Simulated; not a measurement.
# Single-point calculation of CuO₂

System: CuO₂ (6 atoms in the cell).
Method: DFT PBE+D3(BJ), scalar-relativistic, plane waves, PAW, spin-polarised.

The structure derives from a Materials Project entry. Figures and captions count atoms from 1; the log counts them from 0 in places.

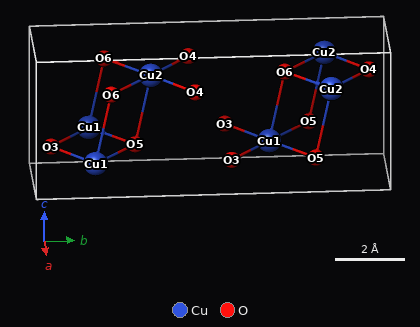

Fig. 1: The input geometry (ball-and-stick view of the cell 2 times as large as that of the calculation, set on its symmetry axes, seen at an oblique angle; atoms are numbered from 1 in the order of the input). An atom can appear more than once, as a periodic image. Near neighbours in the periodic cell (some may lie outside the picture): Cu has 6 O at 1.86 to 2.22 Å; O has 2 Cu at 1.86 Å; O has 4 Cu at 1.90 to 2.22 Å.

### Summary

| quantity | value |
| --- | --- |
| outcome | converged |
| space group (tolerance 0.01 Å) | Cmcm (63) |
| electrons treated | 62 |
| free energy | −15511.4176 eV |
| Fermi energy | 7.426 eV |
| gap on the k-point mesh | none (metallic) |
| net moment of the cell | 1.03 μB |
| integrated absolute moment | 1.09 μB |
| pressure | −4.04 GPa |
| largest force (length of the vector) | 0.251 eV/Å |
| hardware | 2 threads of Intel Xeon @ 2.50GHz (Skylake/Cascade Lake), 32 GiB of memory available, shared host |
| wall time | 11 s (CPU time 21 s) |
| peak memory | 0.51 GiB |

### The input
```yaml
crystal:
  lattice:
    - [1.412615, -5.210747, 0.0]
    - [1.412615, 5.210747, 0.0]
    - [0.0, 0.0, 4.343424]
  atoms:
    - { symbol: Cu, position: [0.832747, 0.167253, 0.25], spin: 1.0 }
    - { symbol: Cu, position: [0.167253, 0.832747, 0.75], spin: 1.0 }
    - { symbol: O, position: [0.448514, 0.551486, 0.25] }
    - { symbol: O, position: [0.551486, 0.448514, 0.75] }
    - { symbol: O, position: [0.21103, 0.78897, 0.25] }
    - { symbol: O, position: [0.78897, 0.21103, 0.75] }
basis:
  ecutwfc: 420
kpoints:
  mp_grid: { grid: [6, 6, 4] }
hamiltonian:
  xc: pbe
  dispersion: d3bj
scf:
  occupations: { method: gaussian, width: 0.1 }
  lower_state_search: "off"
output:
  forces: true
  stress: true
  eigenvalues: true
  populations: true
magnetization:
  spin_polarized: true
```

Launch command:
```bash
dft run input.yaml --threads 2 --pin off --max-ram 5120MiB --backend cpu --events-out ev --progress --plain --runs-dir out
```

### Log
```
Engine: dft, x86_64-unknown-linux-gnu
Pseudopotentials: kind: paw
Pseudopotential: Cu, paw, valence charge 19, recommended cutoff 420 eV (normal), Cu.paw
Pseudopotential: O, paw, valence charge 6, recommended cutoff 420 eV (normal), O.paw
Functional definition: PBE
  parameter kappa = 0.804
  parameter beta = 0.06672455060314922
  exchange = pbe_x(kappa = kappa, mu = beta*pi^2/3)
  correlation = pbe_c(beta = beta)
Crystal: 6 atoms, lattice volume = 63.942 Å³
Basis set: ecut = 420 eV, 1259 PW (Γ), exchange–correlation on 80×80×60 points (8 copies of the dense FFT grid, shifted against one another)
Bands: 39, of which v1, the nominal top of the filled ones, is band 31 counted from 1 (30 counted from 0)
Symmetry: 8 space group operations
Space group: Cmcm (ITA 63), of the structure as read, at distance tolerance 4.0e-5 Å
Magnetic group: BNS 63.457 (UNI 555), of the structure as read, at distance tolerance 4.0e-5 Å
k-points: 39 of 144
Non-local potential: Cu, projectors of the file, l = 0: 3, l = 1: 2, l = 2: 3, l = 3: 1
Non-local potential: O, projectors of the file, l = 0: 2, l = 1: 2, l = 2: 1
PAW form: soft (Blöchl's): semilocal exchange-correlation on the pseudo side does not see the compensation charge
PAW one-centre angular grid: Cu, 590 points (default); XC on 64 Gauss nodes
PAW one-centre angular grid: O, 110 points (default); XC on 64 Gauss nodes
Initial density: superposition of atomic densities (chi_scale 0.1, normalization cell, long waves kept (reshape's long-wave potential 0.24 eV rms))
Starting moments: Σ|m| = 2 μB on 2 of 6 sites
Initial wavefunctions: pseudopotential atomic-orbital guess
Functional: x = pbe(κ = 0.804, μ = 0.2195149727645171), c = pbe(β = 0.06672455060314922)
SCF iter   1: F=—  HF=-15511.579046 eV  |F-HF|=—  |Δ(HF+E_count)|=         —  Δρ=1.12e-1 (↑8.14e-2 ↓1.12e-1)  dr2=1.64e1  dr2_m=3.11e0  M=0.273 μB ∫|m|=0.398 μB  β_m=0.30  ethr=3.10e-3  ⟨swp⟩=5.2  Hψ=10690  notcnv=0  defer=2
preconditioner: auto → Kerker (q_TF=auto, 2.714 Å⁻¹)  [metal: Δε(μ)=0.016 eV  Ē_g=13.126 eV  σ=0.100 eV  W_gap=0.09  n_scr=14 (ndim 8)  ℏωp=31.5 eV  f_vac=0.075  D(μ)=2.25/eV (n_scr^D=14)]
spin=Collinear: Kerker preconditioning applied to the charge; magnetization (m = ρ↑ − ρ↓) channel mixes plain (no charge-response kernel on spin).
SCF iter   2: F=—  HF=-15511.333930 eV  |F-HF|=—  |Δ(HF+E_count)|=   2.45e-1  Δρ=1.04e-1 (↑1.04e-1 ↓4.77e-2)  dr2=8.07e0  dr2_m=1.29e0  M=0.476 μB ∫|m|=0.592 μB  β_m=0.30  ethr=3.10e-3  ⟨swp⟩=2.2  Hψ=5317  notcnv=0  defer=168
SCF iter   3: F=—  HF=-15511.043921 eV  |F-HF|=—  |Δ(HF+E_count)|=   2.90e-1  Δρ=4.31e-2 (↑4.31e-2 ↓3.39e-2)  dr2=6.81e-1  dr2_m=6.70e-1  M=0.664 μB ∫|m|=0.693 μB  β_m=0.30  ethr=3.10e-3  ⟨swp⟩=2.2  Hψ=4998  notcnv=0  defer=161
SCF iter   4: F=—  HF=-15511.425567 eV  |F-HF|=—  |Δ(HF+E_count)|=   3.82e-1  Δρ=4.60e-2 (↑4.60e-2 ↓1.88e-2)  dr2=1.33e0  dr2_m=3.69e-1  M=0.585 μB ∫|m|=0.628 μB  β_m=0.30  ethr=1.10e-3  ⟨swp⟩=2.1  Hψ=4905  notcnv=0  defer=150
SCF iter   5: F=—  HF=-15511.371993 eV  |F-HF|=—  |Δ(HF+E_count)|=   5.36e-2  Δρ=2.70e-2 (↑2.70e-2 ↓1.42e-2)  dr2=2.35e-1  dr2_m=2.09e-1  M=0.627 μB ∫|m|=0.659 μB  β_m=0.30  ethr=1.10e-3  ⟨swp⟩=2.0  Hψ=3953  notcnv=0  defer=139
SCF iter   6: F=—  HF=-15511.351415 eV  |F-HF|=—  |Δ(HF+E_count)|=   2.06e-2  Δρ=2.19e-2 (↑1.02e-2 ↓2.19e-2)  dr2=1.68e-1  dr2_m=1.31e-1  M=0.687 μB ∫|m|=0.707 μB  β_m=0.30  ethr=3.78e-4  ⟨swp⟩=2.2  Hψ=4734  notcnv=0  defer=139
SCF iter   7: F=—  HF=-15511.382086 eV  |F-HF|=—  |Δ(HF+E_count)|=   3.07e-2  Δρ=2.09e-2 (↑6.77e-3 ↓2.09e-2)  dr2=2.54e-1  dr2_m=8.13e-2  M=0.716 μB ∫|m|=0.735 μB  β_m=0.30  ethr=2.71e-4  ⟨swp⟩=1.5  Hψ=3543  notcnv=0  defer=131
Mixer restart at iter 7: flushing history
spin-set hold released at iteration 7 (site moments contracting): the magnetisation degrees of freedom join the quasi-Newton model from the next iteration; the mixer history was flushed
SCF iter   8: F=—  HF=-15511.387405 eV  |F-HF|=—  |Δ(HF+E_count)|=   5.32e-3  Δρ=1.26e-2 (↑1.26e-2 ↓9.13e-3)  dr2=9.10e-2  dr2_m=5.34e-2  M=0.695 μB ∫|m|=0.719 μB  β_m=0.35  ethr=2.71e-4  ⟨swp⟩=2.2  Hψ=3559  notcnv=0  defer=126
SCF iter   9: F=—  HF=-15511.393273 eV  |F-HF|=—  |Δ(HF+E_count)|=   5.87e-3  Δρ=1.51e-2 (↑5.69e-3 ↓1.51e-2)  dr2=2.16e-1  dr2_m=3.02e-2  M=0.767 μB ∫|m|=0.786 μB  β_m=0.18  ethr=1.47e-4  ⟨swp⟩=2.4  Hψ=4628  notcnv=0  defer=126
SCF iter  10: F=—  HF=-15511.387220 eV  |F-HF|=—  |Δ(HF+E_count)|=   6.05e-3  Δρ=5.32e-3 (↑5.24e-3 ↓5.32e-3)  dr2=2.64e-3  dr2_m=1.58e-2  M=0.784 μB ∫|m|=0.807 μB  β_m=0.50  ethr=1.47e-4  ⟨swp⟩=1.6  Hψ=3408  notcnv=0  defer=126
SCF iter  11: F=—  HF=-15511.399654 eV  |F-HF|=—  |Δ(HF+E_count)|=   1.24e-2  Δρ=4.03e-3 (↑4.03e-3 ↓3.48e-3)  dr2=1.30e-3  dr2_m=7.91e-3  M=0.951 μB ∫|m|=0.984 μB  β_m=0.85  ethr=4.26e-6  ⟨swp⟩=2.3  Hψ=5561  notcnv=0  defer=124
SCF iter  12: F=—  HF=-15511.411225 eV  |F-HF|=—  |Δ(HF+E_count)|=   1.16e-2  Δρ=4.38e-3 (↑4.38e-3 ↓3.54e-3)  dr2=1.28e-2  dr2_m=4.84e-3  M=1.066 μB ∫|m|=1.110 μB  β_m=0.50  ethr=2.09e-6  ⟨swp⟩=2.4  Hψ=5810  notcnv=0  defer=124
SCF iter  13: F=—  HF=-15511.416957 eV  |F-HF|=—  |Δ(HF+E_count)|=   5.73e-3  Δρ=3.56e-3 (↑3.56e-3 ↓3.16e-3)  dr2=1.65e-2  dr2_m=1.50e-3  M=1.185 μB ∫|m|=1.246 μB  β_m=0.78  ethr=2.09e-6  ⟨swp⟩=2.7  Hψ=6260  notcnv=0  defer=124
SCF iter  14: F=—  HF=-15511.416402 eV  |F-HF|=—  |Δ(HF+E_count)|=   5.55e-4  Δρ=1.68e-3 (↑1.68e-3 ↓1.35e-3)  dr2=1.98e-3  dr2_m=8.27e-4  M=1.157 μB ∫|m|=1.216 μB  β_m=0.89  ethr=2.09e-6  ⟨swp⟩=2.0  Hψ=4987  notcnv=0  defer=125
SCF iter  15: F=—  HF=-15511.416896 eV  |F-HF|=—  |Δ(HF+E_count)|=   4.95e-4  Δρ=1.13e-3 (↑1.13e-3 ↓6.76e-4)  dr2=5.23e-4  dr2_m=3.55e-4  M=1.146 μB ∫|m|=1.207 μB  β_m=0.95  ethr=2.09e-6  ⟨swp⟩=2.0  Hψ=4488  notcnv=0  defer=125
SCF iter  16: F=—  HF=-15511.417332 eV  |F-HF|=—  |Δ(HF+E_count)|=   4.36e-4  Δρ=1.19e-3 (↑1.19e-3 ↓2.78e-4)  dr2=1.05e-3  dr2_m=1.91e-4  M=1.107 μB ∫|m|=1.167 μB  β_m=0.92  ethr=8.44e-7  ⟨swp⟩=2.2  Hψ=4675  notcnv=0  defer=125
SCF iter  17: F=—  HF=-15511.417493 eV  |F-HF|=—  |Δ(HF+E_count)|=   1.61e-4  Δρ=4.08e-4 (↑4.08e-4 ↓2.47e-4)  dr2=7.64e-5  dr2_m=3.76e-5  M=1.076 μB ∫|m|=1.136 μB  β_m=0.96  ethr=8.44e-7  ⟨swp⟩=2.0  Hψ=4686  notcnv=0  defer=125
SCF iter  18: F=—  HF=-15511.417571 eV  |F-HF|=—  |Δ(HF+E_count)|=   7.79e-5  Δρ=2.23e-4 (↑2.23e-4 ↓1.99e-4)  dr2=6.14e-6  dr2_m=2.32e-5  M=1.053 μB ∫|m|=1.114 μB  β_m=0.98  ethr=1.23e-7  ⟨swp⟩=2.1  Hψ=4742  notcnv=0  defer=125
SCF iter  19: F=—  HF=-15511.417593 eV  |F-HF|=—  |Δ(HF+E_count)|=   2.24e-5  Δρ=1.68e-4 (↑1.68e-4 ↓2.23e-5)  dr2=1.47e-5  dr2_m=4.38e-6  M=1.037 μB ∫|m|=1.096 μB  β_m=0.99  ethr=9.90e-9  ⟨swp⟩=2.6  Hψ=5389  notcnv=0  defer=125
SCF iter  20: F=—  HF=-15511.417596 eV  |F-HF|=—  |Δ(HF+E_count)|=   3.13e-6  Δρ=7.04e-5 (↑6.72e-5 ↓7.04e-5)  dr2=6.32e-6  dr2_m=1.12e-6  M=1.033 μB ∫|m|=1.092 μB  β_m=0.95  ethr=9.90e-9  ⟨swp⟩=2.0  Hψ=4566  notcnv=0  defer=125
SCF iter  21: F=—  HF=-15511.417598 eV  |F-HF|=—  |Δ(HF+E_count)|=   1.04e-6  Δρ=1.32e-5 (↑8.55e-6 ↓1.32e-5)  dr2=3.32e-7  dr2_m=3.03e-8  M=1.031 μB ∫|m|=1.091 μB  β_m=0.97  ethr=9.90e-9  ⟨swp⟩=2.0  Hψ=4462  notcnv=0  defer=125
SCF iter  22: F=—  HF=-15511.417598 eV  |F-HF|=—  |Δ(HF+E_count)|=   1.68e-7  Δρ=1.41e-5 (↑1.39e-5 ↓1.41e-5)  dr2=5.98e-7  dr2_m=3.11e-9  M=1.030 μB ∫|m|=1.090 μB  β_m=0.97  ethr=5.35e-10  ⟨swp⟩=2.0  Hψ=4695  notcnv=0  defer=125
SCF iter  23: F=—  HF=-15511.417598 eV  |F-HF|=—  |Δ(HF+E_count)|=   1.78e-8  Δρ=8.39e-6 (↑4.91e-6 ↓8.39e-6)  dr2=1.26e-7  dr2_m=3.45e-9  M=1.030 μB ∫|m|=1.090 μB  β_m=0.95  ethr=5.35e-10  ⟨swp⟩=2.0  Hψ=3969  notcnv=0  defer=125
SCF iter  24: F=-15511.417598 eV  HF=-15511.417598 eV  |F-HF|=3.66e-9  |Δ(HF+E_count)|=   5.72e-9  Δρ=1.96e-6 (↑1.58e-6 ↓1.96e-6)  dr2=5.85e-9  dr2_m=9.53e-10  M=1.030 μB ∫|m|=1.089 μB  ethr=1.61e-10  ⟨swp⟩=9.0  Hψ=10304  notcnv=0
SCF 1 converged in 24 iterations: F = -15511.417598 eV  dr2 = 5.85e-9
  greatest PAW one-centre occupation: 1.000 electrons in one spin orbital (limit 2), on the Cu atom at site 1 (counted from 0), in its partial waves of l = 0
```

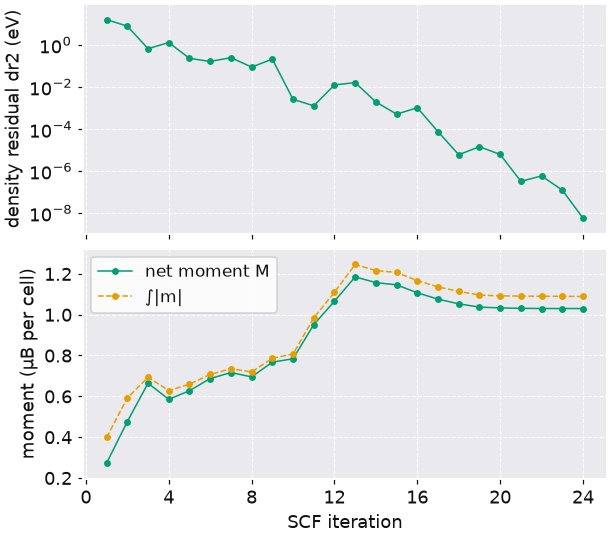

Fig. 2: Convergence of the self-consistent field: density residual dr2 and magnetic moment against the SCF iteration. The residual falls unevenly and jumps up by a factor of two or more 4 times on the way down. The net moment goes from 0.3 to 1.0 μB per cell.

```
SCF converged after 24 iterations
Magnetization: 1.0298 μB (31.5149 up, 30.4851 down)
Absolute magnetization: 1.0933 μB (∫|ρ↑−ρ↓|, with the PAW one-centre terms)
Spin contamination: 0.0384 ħ² per cell (⟨S²⟩ above its minimum at these occupations)
Per-site moments (μB) at R_I (Å): [(0.06886894944481892, 0.7663001259711121), (0.0688689494448188, 0.7663001259711121), (0.33840127094985656, 0.7663001259711121), (0.33840127094985645, 0.7663001259711121), (0.06676399113648095, 0.7831532600912476), (0.06676399113648099, 0.7831532600912476)]
Free energy (F): -15511.417598 eV
Harris-Foulkes:  -15511.417598 eV  (|F-HF|=3.66e-9)
Internal energy: -15511.397626 eV  (E = F + TS)
E sigma→0 (E₀):  -15511.407612 eV
Entropy (-TS):   -0.019972 eV (-3.329 meV/atom)
Fermi energy:    7.425746 eV
--- Per-component energies (eV) ---
  E_band       = -1111.372171
  E_kinetic    = 1276.276604
  E_local      = -12230.659002  (includes V_loc(G=0)·N_el)
  E_nonlocal   = 945.740864
  E_hartree    = 5243.467935
  E_xc         = -469.379969
  E_vxc        = -601.131291  (∫ρ·V_xc dr)
  E_paw        = -3925.817947  (= ΣΔE_a)
  E_vpaw       = -988.545548  (= ΣTr[D̂ρ^β])
  E_aug_tail   = 0.009549  (compensation charges beyond the density's cutoff)
  E_ewald      = -6349.952223
  E_disp       = -1.083437  (pairwise vdW)
  E_smearing   = -0.019972  (= −TS)
  E_closure    = -0.000000  (closes the sum)
  Σ components = -15511.417598   (vs F -15511.417598, Δ=0.00e0)
--- Forces (eV/Å), atoms counted from 1 ---
  atom   1  Cu     0.00000000    -0.06255940    -0.00000000
  atom   2  Cu     0.00000000     0.06255940     0.00000000
  atom   3  O      0.00000000     0.21240268     0.00000000
  atom   4  O      0.00000000    -0.21240268    -0.00000000
  atom   5  O      0.00000000    -0.25138082    -0.00000000
  atom   6  O      0.00000000     0.25138082     0.00000000
  max |Σ_I F_I| component: 5.55e-17 eV/Å
--- Stress (GPa, compression-positive) ---
       -5.166701       0.000000      -0.000000
        0.000000      -3.979038      -0.000000
       -0.000000      -0.000000      -2.971237
  P = ⅓ Tr σ = -4.0390 GPa (-40.390 kbar)
--- Band table (eV; the first three rows and the last of 78) ---
  k-point 0 ↑: bands = ["-106.2147", "-106.2143", "-63.8118", "-63.8105", "-63.6916", "-63.6892", "-63.1041", "-63.1001", "-11.8773", "-10.4038", "-10.2889", "-9.6342", "1.2515", "1.4455", "1.4563", "1.7185", "1.8393", "2.9648", "3.9788", "4.1542", "4.3000", "4.5046", "4.7916", "5.0571", "5.0577", "5.6929", "5.9293", "5.9680", "6.2060", "6.3031", "6.7211", "6.9295", "8.3946", "8.6615", "13.3950", "17.6688", "18.4319", "18.9893", "19.2772"]
  k-point 1 ↑: bands = ["-106.2146", "-106.2143", "-63.8116", "-63.8107", "-63.6912", "-63.6895", "-63.1036", "-63.1007", "-11.6797", "-10.6394", "-10.1892", "-9.7248", "1.0837", "1.3436", "1.6994", "1.7334", "1.8196", "3.3089", "3.4677", "4.0221", "4.2773", "4.3896", "4.8698", "5.0452", "5.2455", "5.2525", "5.6602", "5.9451", "6.1837", "6.6533", "7.0061", "7.3976", "8.4387", "8.6246", "14.1791", "17.3568", "17.5497", "18.5639", "20.1178"]
  k-point 2 ↑: bands = ["-106.2144", "-106.2144", "-63.8112", "-63.8112", "-63.6904", "-63.6904", "-63.1021", "-63.1021", "-11.1786", "-11.1786", "-9.9524", "-9.9524", "1.1312", "1.1312", "1.7743", "1.7743", "2.3485", "2.3485", "3.7832", "3.7832", "4.2810", "4.2810", "4.9591", "4.9591", "5.5150", "5.5150", "5.5799", "5.5799", "6.3437", "6.3437", "7.5532", "7.5532", "8.5353", "8.5353", "15.9171", "15.9171", "17.5817", "17.5817", "20.8698"]
  k-point 38 ↓: bands = ["-106.1222", "-106.1222", "-63.7408", "-63.7408", "-63.6414", "-63.6414", "-62.9528", "-62.9528", "-10.8258", "-10.8258", "-9.6591", "-9.6591", "1.8649", "1.8649", "1.9225", "1.9225", "2.4431", "2.4431", "3.7489", "3.7489", "4.3407", "4.3407", "4.9443", "4.9443", "5.4245", "5.4245", "5.6203", "5.6203", "7.3176", "7.3176", "7.6763", "7.6763", "8.7798", "8.7798", "16.8836", "16.8836", "17.2342", "17.2342", "22.1835"]
--- Löwdin populations: 6 sites ---
  site symbol       q [e]    m [muB]
     0     Cu     17.6179     0.0462
     1     Cu     17.6179     0.0462
     2      O      6.5142     0.3978
     3      O      6.5142     0.3978
     4      O      6.7058     0.0732
     5      O      6.7058     0.0732
  spilling = 0.005225 (of n_electrons = 62.000000)
```

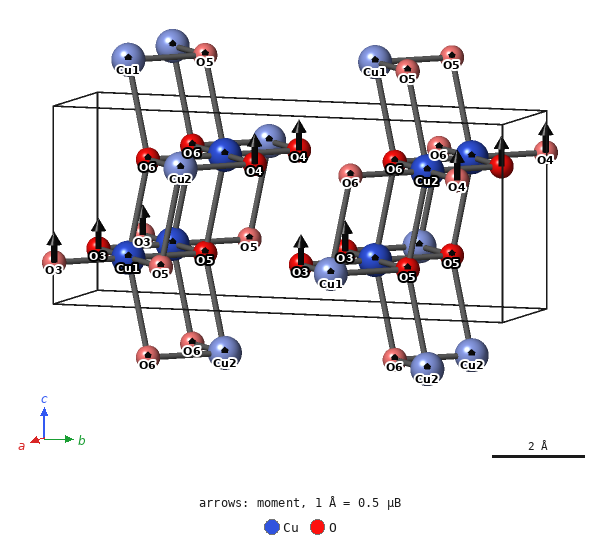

Fig. 3: Magnetic moments of the sites as black arrows (ball-and-stick view of the cell 2 times as large as that of the calculation, set on its symmetry axes, seen slightly off an axis; neighbours outside the cell are drawn fainter; atoms are numbered from 1 in the order of the input); small moments hardly show. The run is collinear, so the axis drawn is arbitrary. Site moments: O3, O4 (0.34 μB); Cu1, Cu2 (0.07 μB); O5, O6 (0.07 μB). They are counted near the atoms and needn't add up to the moment of the cell.

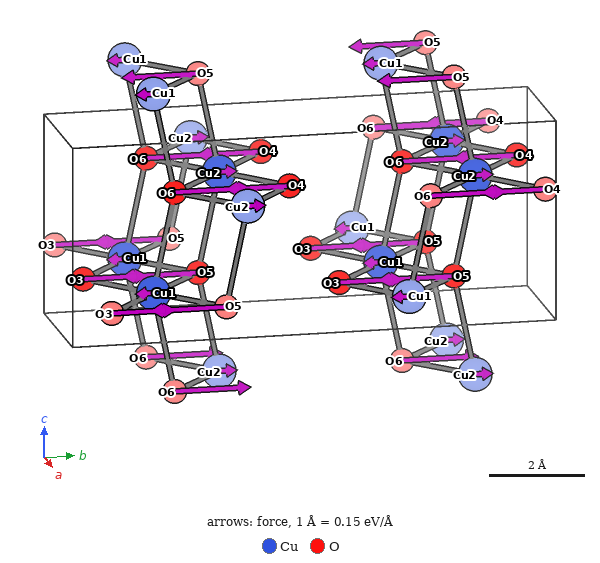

Fig. 4: Forces on the atoms as pink arrows (ball-and-stick view of the cell 2 times as large as that of the calculation, set on its symmetry axes, seen slightly off an axis; neighbours outside the cell are drawn fainter; atoms are numbered from 1 in the order of the input). The largest act on O5, O6 (0.25 eV/Å); O3, O4 (0.21 eV/Å). The geometry is not a stationary point of this energy.
